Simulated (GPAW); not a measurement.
**Optical response of Ni2TeSe (model structure)**

Aim: the dielectric function of Ni2TeSe (model structure), and the optical constants that follow from it. The cell was made here by substitution or stacking, whether or not such a phase is known. It was built so: 1 of the 2 Te atoms of the cell replaced by Se in the P6_3/mmc structure of NiTe. The cell given below was relaxed beforehand with the unnamed code.

Method: DFT, revPBE, plane-wave PAW (GPAW data sets), scalar-relativistic, RPA, optical limit, in GPAW 26.7.0.

### Step 1. Starting point

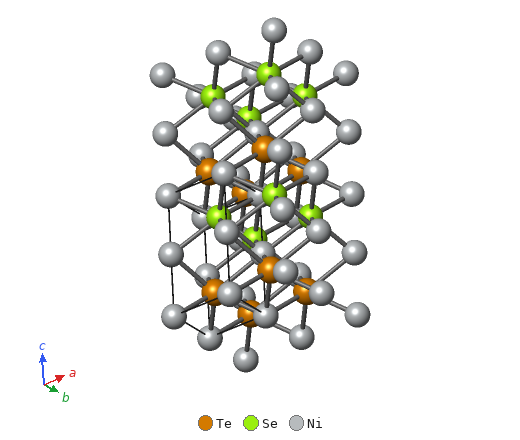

Start, viewed from a free direction; tellurium orange, selenium green, nickel light grey. 2×2×2 cells are drawn. Bonds to atoms that aren't drawn are left out. Some periodic images of atoms are drawn too.

Structure file:

```cif
data_structure
_symmetry_space_group_name_H-M 'P 1'
_symmetry_Int_Tables_number 1
_cell_length_a 3.9027
_cell_length_b 3.9027
_cell_length_c 5.2922
_cell_angle_alpha 90.000
_cell_angle_beta 90.000
_cell_angle_gamma 120.000
_cell_volume 69.81
loop_
_atom_site_label
_atom_site_type_symbol
_atom_site_fract_x
_atom_site_fract_y
_atom_site_fract_z
_atom_site_occupancy
Te1 Te 0.33333 0.66667 0.25000 1
Se2 Se 0.66667 0.33333 0.75000 1
Ni3 Ni 0.00000 0.00000 0.50719 1
Ni4 Ni 0.00000 0.00000 0.99281 1
```

### Step 2. Bands for the response

At the fixed density, many empty bands are solved on the mesh of the response, since the spectrum sums over them.

This step: DFT, revPBE, plane-wave PAW (GPAW data sets), scalar-relativistic, bands at fixed density (GPAW 26.7.0).

nscf.py reads:

```python
from ase.dft.bandgap import bandgap
from gpaw import GPAW, FermiDirac

calc = GPAW('gs.gpw').fixed_density(kpts={'size': (12, 12, 6), 'gamma': True}, nbands=44, convergence={'bands': 38},
                                    occupations=FermiDirac(0.05), txt='nscf.txt')
print('gap (eV)', bandgap(calc, output=None)[0])
print('direct gap (eV)', bandgap(calc, direct=True, output=None)[0])
calc.write('full.gpw', mode='all')
```

On the command line:

```console
> OMP_NUM_THREADS=1 python nscf.py
```

Numbers of over 12 decimals in the logs are rounded to 6 here.

What it wrote:

```text
Diagonalizing LCAO Hamiltonian
Converting LCAO to pw mode
convergence criteria:
- Maximum integral of absolute [eigenst]ate change: 4e-08 eV^2 / valence electron
maximum number of iterations: 150

SCF iterations
|iter     |      energy | eigst |  dens |  magmom |
|iter:   1||             | +2.63 |       |  +0.0002|
|iter:   2||             | +1.89 |       |  +0.0002|
|iter:   3||             | +1.07 |       |  +0.0002|
|iter:   4||             | +0.33 |       |  +0.0002|
|iter:   5||             | -0.24 |       |  +0.0002|
|iter:   6||             | -0.81 |       |  +0.0002|
|iter:   7||             | -1.29 |       |  +0.0002|
|iter:   8||             | -1.82 |       |  +0.0002|
|iter:   9||             | -2.31 |       |  +0.0002|
|iter:  10||             | -2.85 |       |  +0.0002|
|iter:  11||             | -3.34 |       |  +0.0002|
|iter:  12||             | -3.84 |       |  +0.0002|
|iter:  13||             | -4.33 |       |  +0.0002|
|iter:  14||             | -4.81 |       |  +0.0002|
|iter:  15||             | -5.27 |       |  +0.0002|
|iter:  16||             | -5.76 |       |  +0.0002|
|iter:  17||             | -6.22 |       |  +0.0002|
|iter:  18||             | -6.69 |       |  +0.0002|
|iter:  19||             | -7.12 |       |  +0.0002|
|iter:  20||             | -7.51c|       |  +0.0002|
SCF steps: 20
  __  _  _
 | _ |_)|_||  |
 |__||  | ||/\| - 26.7.0

Versions:
  Python: 3.12.14
  ASE:    3.29.0
  Numpy:  2.5.5
  Scipy:  1.18.1
  Libxc:  7.0.0

Input parameters:
  mode=PW(ecut=400.0),
  convergence={'bands': 38},
  gpts=array([20, 20, 25]),
  kpts=MonkhorstPack(size=(12, 12, 6), gamma=True),
  maxiter=150,
  nbands=44,
  occupations=Occupations(name='fermi-dirac', width=0.05, fixmagmom=False),
  parallel={},
  xc=XC(name='revPBE')

--- standard output ---
gap (eV) 0.0
direct gap (eV) 0.0
```

Run time: 11 min. Hardware: 1 thread of Arm Neoverse V2, shared host; peak memory 0.71 GiB.

### Step 3. Dielectric function, RPA

Transitions between filled and empty bands, summed over the zone, give the optical response, so mesh, band count and broadening shape it.

The induced potential is part of this response.

This step: DFT, revPBE, plane-wave PAW (GPAW data sets), scalar-relativistic, RPA, optical limit (GPAW 26.7.0).

df.py reads:

```python
from gpaw.response.df import DielectricFunction

df = DielectricFunction('full.gpw', frequencies={'type': 'nonlinear', 'domega0': 0.03, 'omega2': 8},
                        ecut=50,
                        eta=0.05,
                        nbands=38,
                        rate=0.1,
                        txt='df.txt')
for direction in ['x', 'z']:
    df.get_dielectric_function(xc='RPA', direction=direction, filename=f'df_{direction}.csv')
```

On the command line:

```console
> OMP_NUM_THREADS=1 python df.py
```

What it wrote:

```text
Using integrator: PointIntegrator
NonLinearFrequencyDescriptor(from 0.000 to 81.948 eV, 522 points)
Nonperiodic BCs:  [False False False]
Using integrator: PointIntegrator
NonLinearFrequencyDescriptor(from 0.000 to 81.948 eV, 522 points)
Nonperiodic BCs:  [False False False]
Using integrator: PointIntegrator

Calculating chi0 body with:
    Ground state adapter containing:
    Number of spins: 2
    Number of kpoints: 864
    Number of irreducible kpoints: 242
    Number of completely occupied states: 18
    Number of partially occupied states: 24

    Linear response parametrization:
    q_c: [0.0, 0.0, 0.0]
    Number of frequency points: 522
    Planewave cutoff: 50.0
    Number of bands: 38
    Number of planewaves: 55
    Broadening (eta): 0.05

Integrating chi0 body.

Symmetries of q_c:
    Direct symmetries (Uq -> q): 2
    Indirect symmetries (TUq -> q): 2
In total 4 allowed symmetries.

242 groups of equivalent kpoints. 71.990741% reduction.

Integral kind: spectral function

Calculating chi0 optical extensions with:
    Ground state adapter containing:
    Number of spins: 2
    Number of kpoints: 864
    Number of irreducible kpoints: 242
    Number of completely occupied states: 18
    Number of partially occupied states: 24

    Linear response parametrization:
    Number of frequency points: 522
    Planewave cutoff: 50.0
    Number of bands: 38
    Number of planewaves: 55
    Broadening (eta): 0.05
Integrating chi0 head and wings.

Symmetries of q_c:
    Direct symmetries (Uq -> q): 2
    Indirect symmetries (TUq -> q): 2
In total 4 allowed symmetries.

242 groups of equivalent kpoints. 71.990741% reduction.

Integral kind: spectral function wings

Calculating drude chi0 with:
    Number of frequency points:522
    Plasma frequency decay rate: 0.1 eV

    Ground state adapter containing:
    Number of spins: 2
    Number of kpoints: 864
    Number of irreducible kpoints: 242
    Number of completely occupied states: 18
    Number of partially occupied states: 24

Symmetries of q_c:
    Direct symmetries (Uq -> q): 2
    Indirect symmetries (TUq -> q): 2
In total 4 allowed symmetries.

242 groups of equivalent kpoints. 71.990741% reduction.

Integral kind: intraband
Plasma frequency:
[[4.67+0.j   0.  -0.04j 0.  +0.02j]
 [0.  -0.04j 4.67+0.j   0.02-0.j  ]
 [0.  +0.02j 0.02-0.j   5.53+0.j  ]]
```

The job ended after 75 s (1 thread; peak memory 0.39 GiB).

The Im ε has structure finer than the step of the table below, so its rows give means over 1 eV, whole bins alone (the curve runs from 0.305 to 15.0 eV). Peaks (eV: height): E ∥ x 0.9: 49.9; E ∥ z 3.7: 14.4.

Sum at mesh points, not converged in k. Im ε against photon energy; means over each step:

```
photon energy (eV)  E ∥ x  E ∥ z
                 1   45.4   50.3
                 2   15.1   8.68
                 3   8.52   8.17
                 4   8.97   9.83
                 5   6.80   4.55
                 6   3.96   4.55
                 7   5.28   5.58
                 8   6.10   3.40
                 9   3.29   3.11
                10   2.70   2.76
                11   2.08   2.62
                12   1.51   1.68
                13   1.19   1.50
                14   1.13   1.24
```

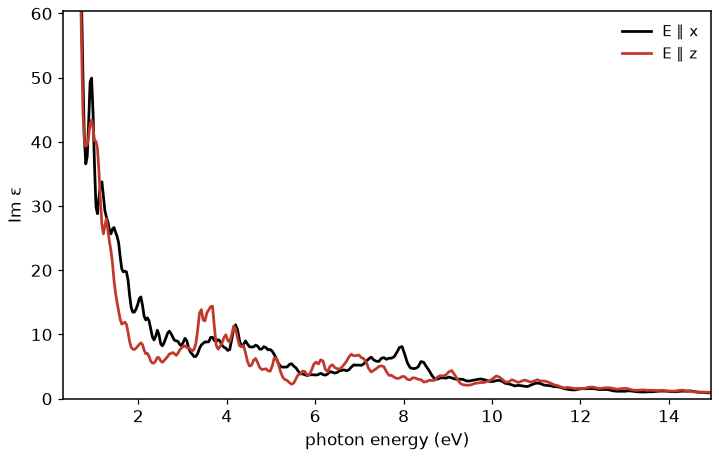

Im ε against photon energy. Below 1 eV the curve runs off the scale.

Values under 1 per cm are given as 1; sum at mesh points, not converged in k. Table of absorption coefficient by photon energy:

```
photon energy (eV)  E ∥ x (1/cm)  E ∥ z (1/cm)
              1.99         7.4e5         7.7e5
              3.98         8.5e5         1.0e6
              6.02         9.1e5         1.0e6
              8.03         2.0e6         1.4e6
             10.03         1.6e6         1.3e6
             12.02         1.5e6         1.5e6
             14.04         1.5e6         1.5e6
```

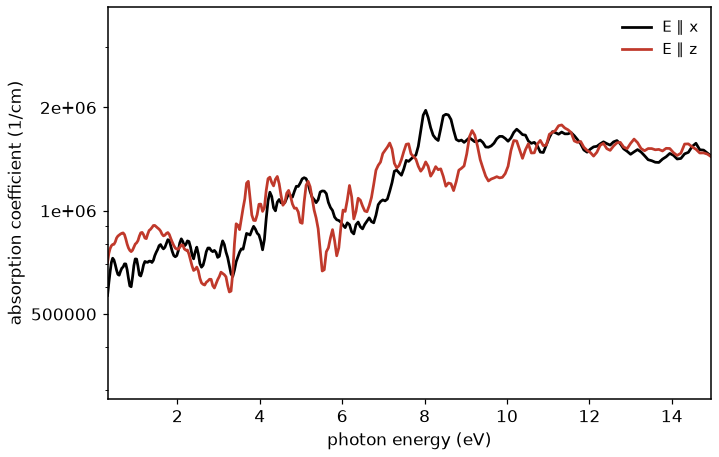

Absorption coefficient against photon energy.

The Im ε, E ∥ x has structure finer than the step of the table below, so its rows give means over 0.5 eV, whole bins alone (the curve runs from 0.305 to 15.0 eV). Peaks (eV: height): without local fields 0.94: 50.5; with local fields 0.94: 49.9.

Sum at mesh points, not converged in k. Table of Im ε, E ∥ x by photon energy; means over each step:

```
photon energy (eV)  without local fields  with local fields
               1.0                  37.9               37.6
               1.5                  24.4               24.2
               2.0                  14.3               14.3
               2.5                  9.43               9.72
               3.0                  8.31               8.53
               3.5                  8.56               8.36
               4.0                  9.45               9.00
               4.5                  8.85               8.43
               5.0                  7.34               6.99
               5.5                  4.98               4.72
               6.0                  3.93               3.73
               6.5                  4.59               4.20
               7.0                  6.17               5.36
               7.5                  7.38               6.16
               8.0                  7.13               6.42
               8.5                  4.81               4.59
               9.0                  3.52               3.18
               9.5                  3.44               2.91
              10.0                  3.17               2.80
              10.5                  2.30               2.15
              11.0                  2.30               2.18
              11.5                  1.75               1.76
              12.0                  1.59               1.48
              12.5                  1.46               1.42
              13.0                  1.26               1.17
              13.5                  1.12               1.08
              14.0                  1.08               1.13
              14.5                 0.971               1.11
```

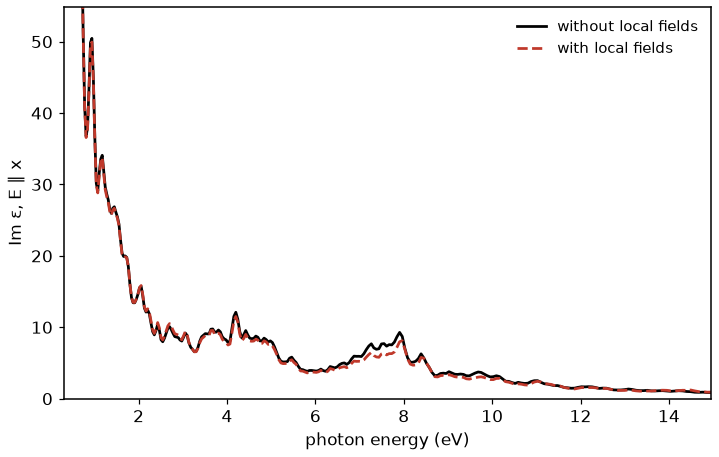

Im ε, E ∥ x, plotted against photon energy. Below 1 eV the curve runs off the scale.

The loss function −Im 1/ε at q → 0 has structure finer than the step of the table below, so its rows give means over 0.5 eV, whole bins alone (the curve runs from 0.305 to 15.0 eV). Peaks (eV: height): E ∥ x 6.23: 0.273, 14.22: 0.669; E ∥ z 5.51: 0.403, 8.70: 0.340, 9.55: 0.397.

Sum at mesh points, not converged in k. Table of loss function −Im 1/ε at q → 0 by energy loss; means over each step:

```
energy loss (eV)   E ∥ x    E ∥ z
             1.0  0.0140  0.00772
             1.5  0.0258   0.0134
             2.0  0.0421   0.0305
             2.5  0.0746   0.0918
             3.0   0.101    0.128
             3.5   0.120   0.0789
             4.0   0.111   0.0942
             4.5   0.111    0.101
             5.0   0.118    0.148
             5.5   0.170    0.260
             6.0   0.252    0.204
             6.5   0.236    0.199
             7.0   0.183    0.146
             7.5   0.162    0.177
             8.0   0.135    0.238
             8.5   0.149    0.302
             9.0   0.207    0.239
             9.5   0.244    0.342
            10.0   0.245    0.322
            10.5   0.271    0.318
            11.0   0.316    0.299
            11.5   0.300    0.302
            12.0   0.399    0.421
            12.5   0.403    0.436
            13.0   0.483    0.460
            13.5   0.601    0.532
            14.0   0.633    0.587
            14.5   0.612    0.602
```

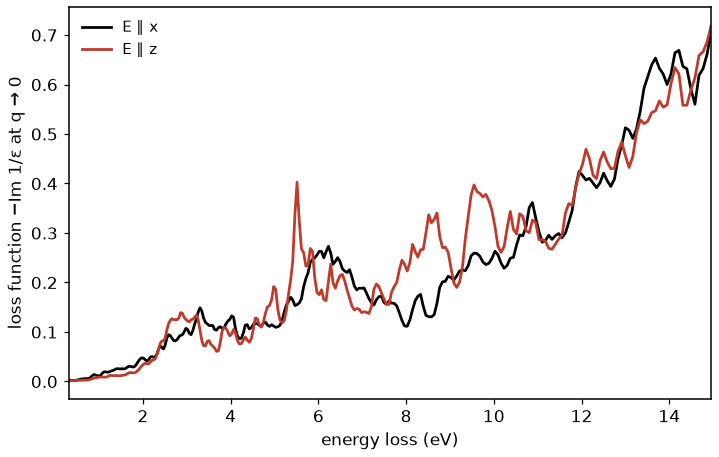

Loss function −Im 1/ε at q → 0, plotted against energy loss.

The reflectivity at normal incidence has structure finer than the step of the table below, so its rows give means over 0.5 eV, whole bins alone (the curve runs from 0.305 to 15.0 eV). Peaks (eV: height): E ∥ x 0.46: 92.7, 5.12: 52.7, 8.09: 51.8, 8.64: 56.5, 11.63: 49.5; E ∥ z 3.72: 61.3, 4.47: 61.6, 5.22: 57.2, 7.21: 48.7, 7.61: 49.9, 9.28: 48.8, 11.56: 46.9.

Sum at mesh points, not converged in k. Table of reflectivity at normal incidence by photon energy; means over each step:

```
photon energy (eV)  E ∥ x (%)  E ∥ z (%)
               1.0       80.9       87.8
               1.5       73.5       85.3
               2.0       68.3       78.9
               2.5       58.1       59.2
               3.0       50.1       40.8
               3.5       40.6       47.2
               4.0       42.1       50.5
               4.5       46.0       56.1
               5.0       49.1       48.4
               5.5       44.7       36.7
               6.0       32.7       30.4
               6.5       26.5       31.0
               7.0       28.9       41.9
               7.5       34.7       44.2
               8.0       44.9       41.2
               8.5       49.6       34.4
               9.0       46.3       36.5
               9.5       42.8       36.5
              10.0       43.6       30.2
              10.5       46.2       34.3
              11.0       40.9       36.6
              11.5       47.2       44.4
              12.0       42.6       38.4
              12.5       43.2       36.7
              13.0       42.7       38.0
              13.5       38.4       36.8
              14.0       35.2       35.3
              14.5       36.8       36.9
```

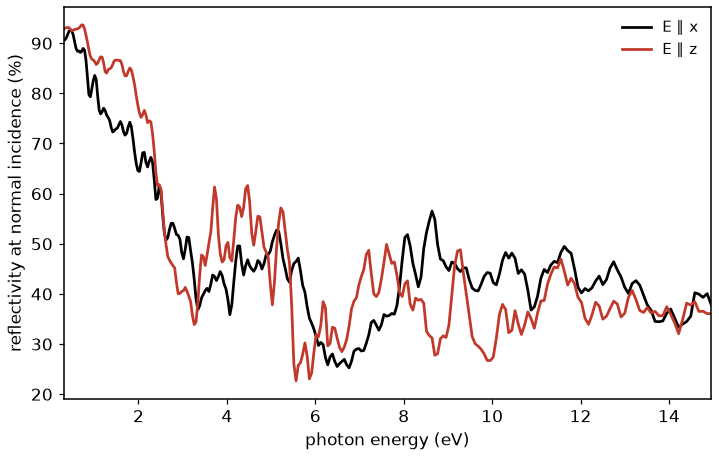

Reflectivity at normal incidence, plotted against photon energy.

At chosen wavelengths:

```
wavelength (nm)   n x    k x  R (%) x   1/α x   n z    k z  R (%) z   1/α z
            800  2.44  5.013     73.6   13 nm  1.23  5.635     86.6   11 nm
            633  1.91  3.707     65.6   14 nm  1.02  3.913     79.0   13 nm
            405  1.85  2.531     49.1   13 nm  1.93  2.133     41.2   15 nm
            365  2.01  1.983     38.1   15 nm  2.79  2.423     44.9   12 nm
            308  1.88  1.995     38.7   12 nm  1.78  2.558     50.2  9.6 nm
            248  1.57  2.402     49.2  8.2 nm  1.26  1.821     40.5   11 nm
            193  1.45  1.393     27.0   11 nm  1.51  1.656     33.2  9.3 nm
```

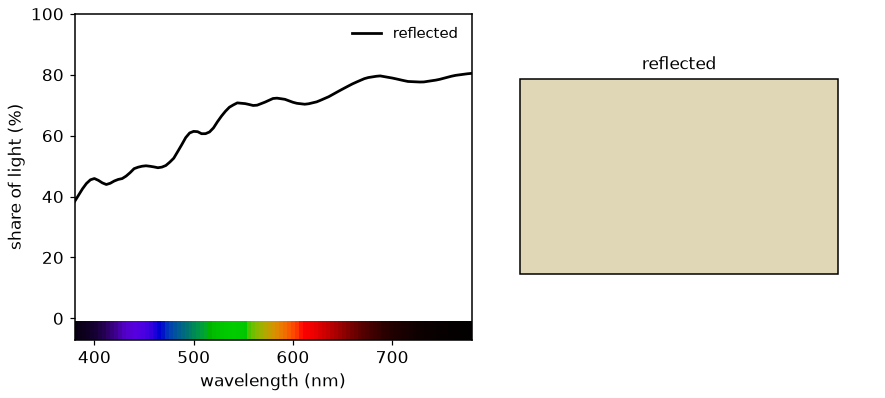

Light reflected across the visible range, with the colour that it makes of daylight (sRGB).

A polished face would reflect 68 % of daylight and look yellow (CIE x = 0.342, y = 0.365 under D65).

### Step 4. Outcome

**Reading.** At this level (revPBE, RPA) Ni2TeSe is a metal. The mesh is too coarse to trust the carriers' weight, the reflectivity or the colour to better than tens of per cent. A polished face would reflect 68 % of daylight and look yellow (CIE x = 0.342, y = 0.365 under D65). The carriers' damping of 0.1 eV is typed, not computed; it shapes the response at the lowest energies. Spin-orbit coupling is left out although heavy atoms are present. The magnetic state comes from one start and need not be the lowest. In this version of GPAW the matrix elements of the optical limit are incomplete, which can lower ε − 1 by up to a tenth where first-row anions or d states rule, and shift it by more in d metals. GPAW's carrier term has the form −ωp²/(ω + i·rate)², which damps like twice the rate and fails at low energy, so the curves leave the lowest energies out. The sum runs over mesh points 0.20 Å⁻¹ apart with no interpolation, so peaks are partly noise of the mesh, and the Drude plasma energy, a sum over the Fermi surface, isn't converged.

[Machine, clock and banner lines and Python warnings are left out of the logs.]

[Logs are printed without paths, hosts, clocks, repeated set-up lines and the standing remarks that a program may print on its own settings, such as how far it seeks lower states.]

[Hosts, paths, dates, database ids (printed as entryN), source tags and the programs' standing remarks are cut or masked in the printed files.]
